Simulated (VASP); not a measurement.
# Neighbours in DyN, shell by shell

DyN (space group I4/mmm, No. 139); a = 3.426 Å and c = 4.887 Å. This is the relaxed structure, by PBEsol+U in VASP.

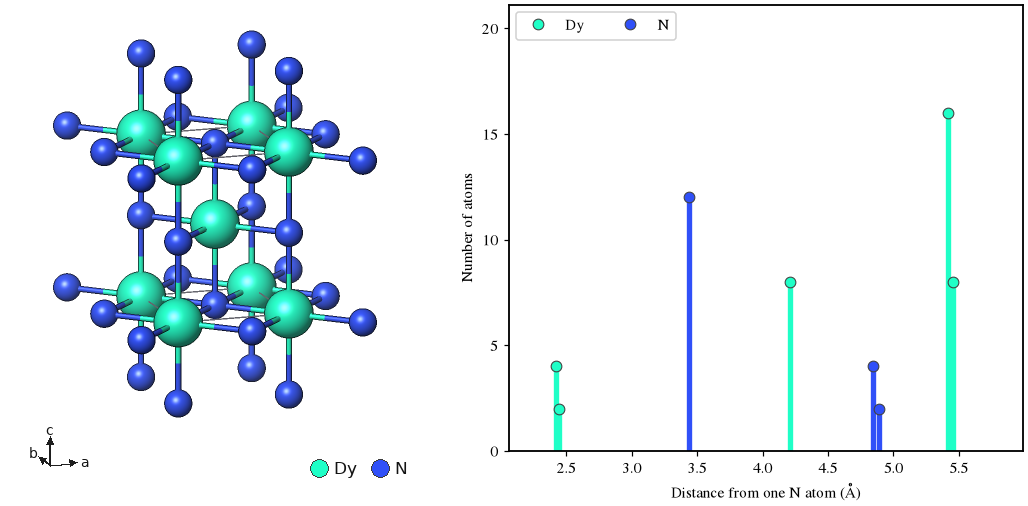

Counting outward from one N, the atoms come in shells: 4 Dy at 2.42 Å, 2 Dy at 2.44 Å, 12 N at 3.44 Å and 8 Dy at 4.21 Å. A pair distribution function has its peaks at these distances, each broadened by the atoms' motion. The nearest other N atoms lie 3.44 Å away, 1.42 times as far as the first shell.

| distance (Å) | element | atoms |
| --- | --- | --- |
| 2.422 | Dy | 4 |
| 2.444 | Dy | 2 |
| 3.436 | N | 12 |
| 4.208 | Dy | 8 |
| 4.845 | N | 4 |
| 4.887 | N | 2 |
| 5.421 | Dy | 16 |
| 5.455 | Dy | 8 |

The run (VASP, cell relaxation, PBEsol+U, spin-polarised, DyN, 4 atoms, k-mesh 8×8×8, cutoff 520 eV) took 16 min on 4 MPI ranks of Intel Xeon 6975P-C (Granite Rapids), shared host.
